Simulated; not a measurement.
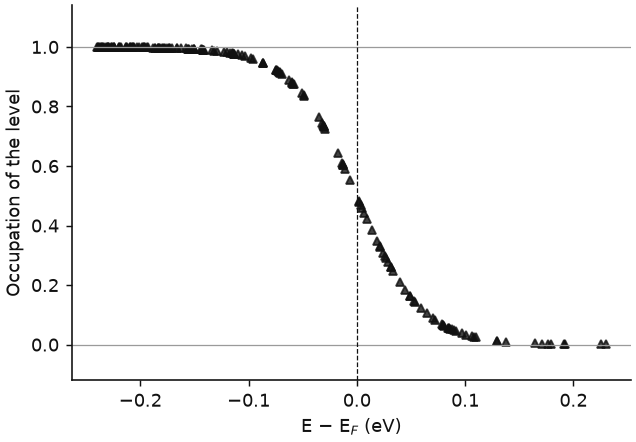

Occupations of the one-electron levels of the k mesh against their energy, from a run on EuN, space group I4/mmm (No. 139), 2 atoms in the cell, with the program.

### Which smearing scheme was used (Fermi-Dirac, Gaussian, Methfessel-Paxton or cold), and about what width?

Fermi-Dirac smearing with a width of 0.03 eV. The occupations stay between 0 and 1 and have long exponential tails; the slope at the Fermi level is 1/(4 × width).

Cost: the run behind this (2 atoms in its input) took 2 min of wall time on one thread of Arm Neoverse V1. The host was shared with other jobs. The program was a development build.
